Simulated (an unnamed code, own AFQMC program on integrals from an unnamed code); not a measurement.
# NH₂O (doublet): quantum Monte Carlo beside coupled cluster at distance N1–O2 = 2.815 Å, cc-pVDZ, part 2 of 2

unnamed code, Gaussian basis, and an in-house AFQMC program on its integrals; all values are calculated; cc-pVDZ, frozen cores. Earlier steps stand in the parts before.

**9. Phaseless AFQMC, CISD trial on ROHF**

It reads the integrals that the CCSD(T) run on this determinant wrote.

Command:

```console
$ afqmc ham --method phaseless --trial cisd --walkers 60 --populations 1 --least-time 40 --time-step 0.005 --steps-per-block 50 --equilibration-blocks 40 --max-blocks 300 --target-error 0.00086 --factor-cut 1e-05 --start spin_pure --seed 2008 --release-times 0.24,0.51,0.99,1.62,2.4 --release-step 0.03 --release-every 4 --taylor-order 6
```

What it wrote:

```text
orbitals 36  electrons 7 6  factors 245 of 354
reference energy -130.08061939 Eh
CCSD correlation -0.55122782 Eh in 70 cycles, weight of the determinant in the CISD state 0.2284
energy of the start -130.631846 Eh
 block  time / (1/Eh)  mean weight  energy / Eh
     1     0.250  0.9999  -130.611135
     2     0.500  1.0013  -130.613322
     3     0.750  0.9997  -130.612472
     4     1.000  1.0023  -130.616965
     5     1.250  1.0008  -130.619384
     6     1.500  0.9995  -130.627478
     7     1.750  1.0027  -130.643771
     8     2.000  1.0019  -130.627924
     9     2.250  1.0010  -130.630228
    10     2.500  0.9960  -130.620062
    17     4.250  1.0006  -130.611079
    25     6.250  1.0028  -130.627801
    33     8.250  0.9990  -130.633368
    41    10.250  1.0015  -130.605766
    49    12.250  1.0005  -130.667824
    57    14.250  0.9990  -130.631727
    65    16.250  1.0003  -130.620907
    73    18.250  1.0032  -130.625673
    81    20.250  0.9992  -130.633164
    89    22.250  1.0044  -130.619670
    97    24.250  0.9997  -130.620231
   105    26.250  1.0019  -130.641956
   113    28.250  1.0009  -130.691530
   121    30.250  1.0030  -130.638672
   129    32.250  0.9987  -130.625655
   137    34.250  1.0027  -130.641515
   145    36.250  1.0025  -130.669407
   153    38.250  0.9965  -130.673236
   161    40.250  0.9996  -130.646935
   169    42.250  0.9989  -130.640505
   177    44.250  1.0001  -130.626757
   185    46.250  0.9953  -130.609107
   193    48.250  1.0001  -130.613859
   201    50.250  0.9978  -130.650474
   209    52.250  0.9996  -130.635138
   217    54.250  0.9979  -130.591921
   225    56.250  1.0001  -130.687425
   233    58.250  0.9968  -130.628058
   241    60.250  0.9997  -130.671026
   249    62.250  0.9989  -130.651897
   257    64.250  1.0002  -130.624864
   265    66.250  0.9959  -130.602043
   273    68.250  1.0002  -130.642073
   281    70.250  0.9974  -130.627343
   289    72.250  1.0007  -130.586445
   297    74.250  1.0012  -130.616958
   305    76.250  1.0011  -130.632546
   313    78.250  0.9996  -130.622762
   321    80.250  1.0030  -130.645693
   329    82.250  1.0001  -130.607674
   337    84.250  1.0009  -130.636553
blocks merged  error / Eh  count
     1  0.001582  300
     2  0.001813  150
     4  0.001916  75
     8  0.001912  37
    16  0.001924  18
    32  0.002470  9
released: time / (1/Eh)  energy / Eh  error  mean overlap
  0.24  -130.636997  0.002649  0.9983
  0.51  -130.636951  0.003341  0.9932
  0.99  -130.636782  0.003979  0.9970
  1.62  -130.636957  0.006387  1.0053
  2.40  -130.628374  0.009667  1.0405
energy -130.634216 +/- 0.001924 Eh
```

Hardware: 1 thread of AMD EPYC 9R14 (Zen 4), shared host.

Energy -3554.7381 ± 0.0524 eV. Caveats: constraint bias not in the error; error above the target; other amplitudes.

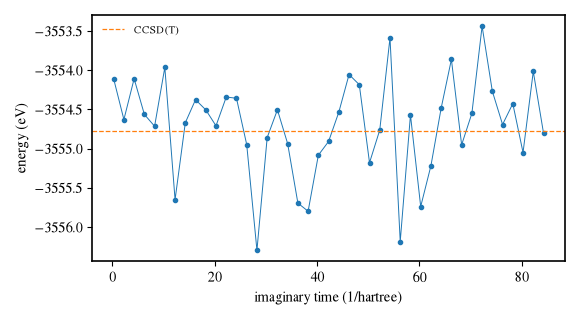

Block energies along the walk.

**10. CCSD(T) on UHF**

Input file in.yaml:

```yaml
crystal:
  periodic: [false, false, false]
  atoms:
    - {symbol: N, position_ang: [0.000000, 0.000000, 1.374381]}
    - {symbol: O, position_ang: [0.000000, 0.000000, -1.440619]}
    - {symbol: H, position_ang: [0.000000, 0.876220, 1.884286]}
    - {symbol: H, position_ang: [0.000000, -0.876220, 1.884286]}
basis:
  gaussian: {orbitals: cc-pVDZ}
magnetization: {spin_polarized: true, initial_magnetization: 1}
correlation: {method: ccsd_t, electrons: outside_noble_gas, hamiltonian_folder: ham}
```

Command:

```console
$ dft run in.yaml --threads 1 --pin off --events-out ev --progress --plain --max-ram 1382MiB
```

What it wrote, shortened:

```text
Functional definition: HF
  name "HF"
  cite "Fock, Z. Phys. 61, 126 (1930) doi:10.1007/BF01340294"
  parent pbe
[...]
354 factors; integrals over basis functions are off by at most 1.3e-3 eV
[...]
mean field -3547.08516973 eV, -130.3529756868 hartree, gradient 8.0e-6 eV, S^2 1.761699; 35 other end points of the search recorded, 0 dependent functions left out
determinant -3547.08516973 eV, -130.3529756868 hartree, with singles and doubles -3554.69410765 eV, -130.6325989978 hartree
determinant -3547.07814086 eV, -130.3527173807 hartree, with singles and doubles -3554.68664971 eV, -130.6323249235 hartree
determinant -3546.89424756 eV, -130.3459594267 hartree, with singles and doubles -3554.49617380 eV, -130.6253250631 hartree
determinant -3546.09173133 eV, -130.3164674990 hartree, with singles and doubles -3553.96401002 eV, -130.6057684050 hartree
[...]
determinant -3543.85205834 eV, -130.2341610347 hartree, with singles and doubles -3552.33086544 eV, -130.5457514486 hartree
determinant -3547.08516973 eV, -130.3529756868 hartree, with singles and doubles -3554.69429622 eV, -130.6326059279 hartree
determinant -3547.07814086 eV, -130.3527173807 hartree, with singles and doubles -3554.68686492 eV, -130.6323328326 hartree
determinant -3546.89424756 eV, -130.3459594267 hartree, with singles and doubles -3554.49635616 eV, -130.6253317647 hartree
2 core orbitals not correlated: weight in the atoms' cores, before any rotation towards them, 1.000 or more for the frozen orbitals, at most 0.000 for the correlated occupied ones
reference -3547.08516973 eV, -130.3529756868 hartree; 7, 6 occupied and 29, 30 virtual orbitals, 354 factors
second order -6.67557328 eV of doubles, -0.00000000 eV of singles
cycle   1  -7.60912149 eV  change    5.0e-6 eV  update   4.2e-6
perturbative correction -0.09145143 eV, -0.0033607782 hartree
Total energy: -3554.78574265 eV, -130.6359665220 hartree
```

It took 9.5 s on 1 thread of AMD EPYC 9R14 (Zen 4), shared host.

From the report: ⟨S²⟩ of the determinant 1.762 (pure doublet: 0.75); correlation -7.7006 eV; T1 0.007; largest double amplitude 0.05. The determinant is far from a pure spin state, so its energy mixes those of several spin states (harmless only where they are near-degenerate, as at dissociation).

This run also writes the integrals to the folder ham.

**11. Phaseless AFQMC, CISD trial on UHF**

It reads the integrals that the CCSD(T) run on this determinant wrote.

Command:

```console
$ afqmc ham --method phaseless --trial cisd --walkers 60 --populations 1 --least-time 40 --time-step 0.005 --steps-per-block 50 --equilibration-blocks 40 --max-blocks 300 --target-error 0.00086 --factor-cut 1e-05 --start spin_pure --seed 2008 --release-times 0.24,0.51,0.99,1.62,2.4 --release-step 0.03 --release-every 4 --taylor-order 6
```

What it wrote:

```text
orbitals 36  electrons 7 6  factors 245 of 354
reference energy -130.35297569 Eh
CCSD correlation -0.27962996 Eh in 17 cycles, weight of the determinant in the CISD state 0.9198
energy of the start -130.631125 Eh
 block  time / (1/Eh)  mean weight  energy / Eh
     1     0.250  1.0001  -130.629131
     2     0.500  1.0025  -130.632288
     3     0.750  1.0005  -130.632153
     4     1.000  1.0017  -130.634362
     5     1.250  1.0004  -130.636317
     6     1.500  0.9998  -130.635380
     7     1.750  1.0024  -130.641722
     8     2.000  1.0020  -130.635460
     9     2.250  1.0009  -130.636782
    10     2.500  0.9968  -130.642738
    11     2.750  1.0000  -130.638770
    16     4.000  1.0023  -130.631797
    21     5.250  1.0014  -130.634362
    26     6.500  0.9995  -130.635351
    31     7.750  0.9980  -130.640796
    36     9.000  1.0032  -130.642603
    41    10.250  1.0007  -130.632219
    46    11.500  0.9983  -130.634883
    51    12.750  0.9976  -130.637784
    56    14.000  1.0019  -130.635492
    61    15.250  0.9983  -130.634818
    66    16.500  0.9985  -130.633423
    71    17.750  1.0025  -130.636547
    76    19.000  0.9993  -130.635689
    81    20.250  0.9992  -130.635529
    86    21.500  0.9978  -130.638065
    91    22.750  0.9995  -130.637053
    96    24.000  1.0005  -130.631016
   101    25.250  1.0013  -130.635945
   106    26.500  1.0002  -130.638713
   111    27.750  0.9985  -130.634510
   116    29.000  0.9982  -130.643429
   121    30.250  1.0035  -130.629070
   126    31.500  0.9992  -130.631722
   131    32.750  1.0011  -130.629961
   136    34.000  0.9951  -130.632320
   141    35.250  0.9989  -130.635131
   146    36.500  1.0007  -130.632154
   151    37.750  0.9996  -130.636715
   156    39.000  1.0019  -130.631321
   161    40.250  0.9992  -130.641501
   166    41.500  0.9988  -130.631813
   171    42.750  1.0001  -130.637245
   176    44.000  0.9997  -130.631914
   181    45.250  0.9998  -130.634196
   186    46.500  1.0022  -130.632820
   191    47.750  0.9977  -130.634100
   196    49.000  0.9987  -130.634038
blocks merged  error / Eh  count
     1  0.000250  160
     2  0.000302  80
     4  0.000347  40
     8  0.000335  20
    16  0.000315  10
released: time / (1/Eh)  energy / Eh  error  mean overlap
  0.24  -130.635685  0.000418  1.0012
  0.51  -130.636028  0.000452  0.9923
  0.99  -130.635839  0.000408  0.9906
  1.62  -130.635816  0.000566  1.0164
  2.40  -130.635815  0.000924  1.0584
energy -130.634834 +/- 0.000347 Eh
```

Energy -3554.7549 ± 0.0095 eV. Caveats: constraint bias not in the error.

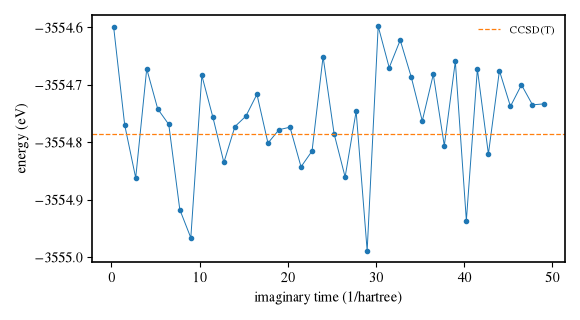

Block energies along the walk.

**12. All levels side by side**

On the ROHF determinant, counted from CCSD(T) (a yardstick, not exact):

```tsv
level	energy (eV)	from CCSD(T) (kJ/mol)	statistical error (kJ/mol)
HF	-3539.6740	+1456.7	
MP2	-3552.3533	+233.3	
CCSD	-3554.6737	+9.4	
CCSD(T)	-3554.7712	0.0	
Phaseless AFQMC, CISD trial, step 0.005, 60 walkers	-3554.7381	+3.2	5.1
```

On the UHF determinant, counted from CCSD(T) (a yardstick, not exact):

```tsv
level	energy (eV)	from CCSD(T) (kJ/mol)	statistical error (kJ/mol)
HF	-3547.0852	+743.0	
MP2	-3553.7607	+98.9	
CCSD	-3554.6943	+8.8	
CCSD(T)	-3554.7857	0.0	
Phaseless AFQMC, CISD trial, step 0.005, 60 walkers	-3554.7549	+3.0	0.9
```

The functionals' totals stand on their own zeros and serve differences with other points: PBE -3558.747 eV; r2SCAN -3561.299 eV; PBE0 -3559.249 eV; B3LYP -3563.114 eV; wB97M-V -3561.728 eV; B2PLYP -3560.012 eV.

**13. What came out**

The summary covers parts 1 to 2.

| quantity | value |
| --- | --- |
| Phaseless AFQMC, CISD trial on ROHF from CCSD(T) | +3.2 ± 5.1 kJ/mol |
| Phaseless AFQMC, CISD trial on UHF from CCSD(T) | +3.0 ± 0.9 kJ/mol |

On ROHF the phaseless walk with the CISD trial lies +3.2 kJ/mol from CCSD(T), within three error bars. On UHF the phaseless walk with the CISD trial lies +3.0 kJ/mol from CCSD(T), 3 times its error bar. Error bars are statistical and leave out the constraint, the time step and what remains of the start.
